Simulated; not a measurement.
# Neighbours in Ni, shell by shell

Nickel (Ni), cubic, space group Fm3̄m (No. 225), with a = 3.463 Å. The picture shows the structure after relaxing cell and atoms with PBEsol.

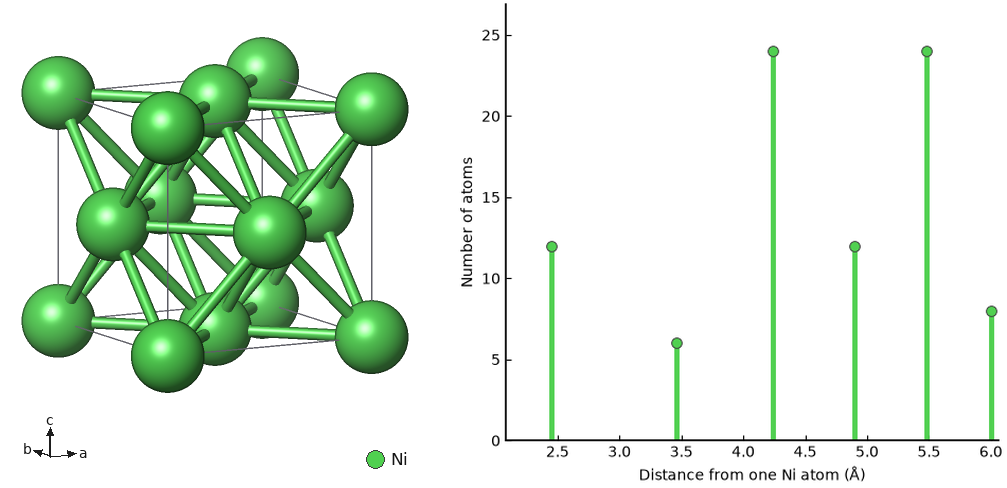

Counting outward from one Ni, the atoms come in shells: 12 Ni at 2.45 Å, 6 Ni at 3.46 Å, 24 Ni at 4.24 Å and 12 Ni at 4.90 Å. Twelve nearest neighbours, six at √2 and 24 at √3 times their distance mark a face-centred cubic lattice. A pair distribution function has its peaks at these distances, each broadened by the atoms' motion.

```
distance (Å)  element  atoms
       2.449       Ni     12
       3.463       Ni      6
       4.241       Ni     24
       4.898       Ni     12
       5.476       Ni     24
       5.998       Ni      8
```

Run time: 6.6 s on 4 threads of AMD EPYC 9R45 (Zen 5), shared host (cell relaxation, PBEsol, spin-polarised, Ni, 1 atom, k-mesh 26×26×26, cutoff 420 eV).
